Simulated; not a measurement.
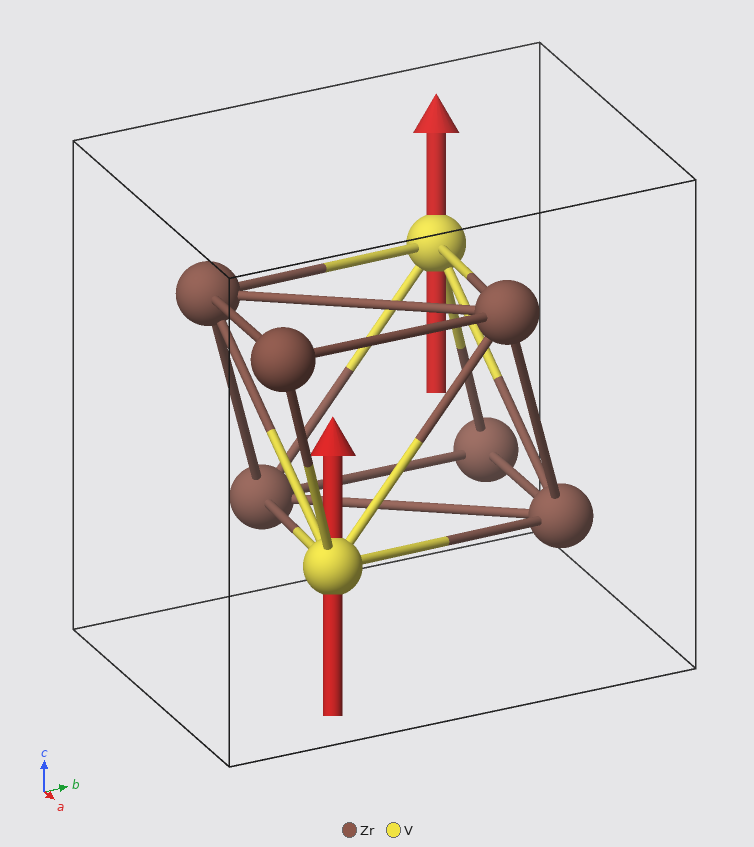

The image is a ball-and-stick drawing of a crystal, viewed slightly off an axis. Atoms at the boundary of the simulation cell (the box) are drawn once for each face, edge or corner they touch. Arrows are the site magnetic moments above 0.25 μB; longer means larger, and red and blue are up and down (without spin-orbit coupling the axis itself is arbitrary).

This is the state reached for Zr3V. Results below were computed with DFT PBE, scalar-relativistic, plane waves, PAW; the settings were E_cut = 420 eV, a 6×6×8 k-point grid, Gaussian smearing of 0.1 eV, collinear spins.

Read the magnetic state from the picture.

Ferromagnetic (within this cell). Site moments: 2 V +1.7 μB. The net spin moment of the whole cell is 3.1 μB, including what lies between the atoms and on sites without an arrow.

The starting point was a structure listed in the Materials Project. The picture shows the end point of a geometry optimisation with DFT PBE, scalar-relativistic, plane waves, PAW.

The PBE cell relaxation behind this (8 atoms in its input) needed 2.9 min on one thread of Intel Xeon 6975P-C (Granite Rapids), with a peak memory of 0.91 GiB. Launch command: `dft run input.yaml --threads 1 --pin off --max-ram 2560MiB --backend cpu --events-out ev --progress --plain --runs-dir out`. The host was shared, and the program was a development build.
